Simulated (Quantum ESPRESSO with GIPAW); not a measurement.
# Calculated ¹⁹F NMR of BaLiF₃

BaLiF₃, cubic, space group Pm3̄m (No. 221). GIPAW with PBEsol, as programmed for Quantum ESPRESSO, gave the shielding tensors, with the atoms as given. A straight line, fitted to 13 measured shifts of other solids with a scatter of 7.2 ppm, turns shielding into shift; the zero is CFCl₃. The spectrum is drawn from the tensors for spinning at 50 kHz in 18.8 T, with lines 2.0 ppm wide; couplings between nuclei are left out.

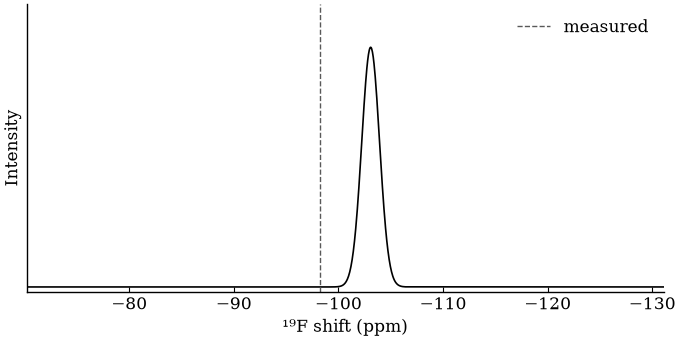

All F atoms are equivalent, each with two Li and four Ba at 1.99 to 2.82 Å.

Spinning sidebands, none over 10 % of the strongest line, lie outside the window. Measured shift (dashed): −98.2 ppm, in “NMR parameters in alkali, alkaline earth and rare earth fluorides from first principle calculations” (2011, arXiv:1105.1645), which quotes earlier work. The calculation misses it by 4.9 ppm.

Wall times in the study that this comes from, which may hold more runs than are used here (PBEsol, BaLiF3, 5 atoms, k-mesh 4×4×4, cutoff 55 Ry), all on 1 thread of Intel Xeon at 2.80GHz (Skylake/Cascade Lake), shared host:

| program | run | wall time |
| --- | --- | --- |
| Quantum ESPRESSO's pw.x | SCF | 37 s |
| Quantum ESPRESSO's gipaw.x | NMR shieldings | 1.9 min |

Each time is that of one step. Some steps read the files of earlier runs, which need not all be listed here.

[This study's Quantum ESPRESSO runs used a patched development version (8.0dev).]
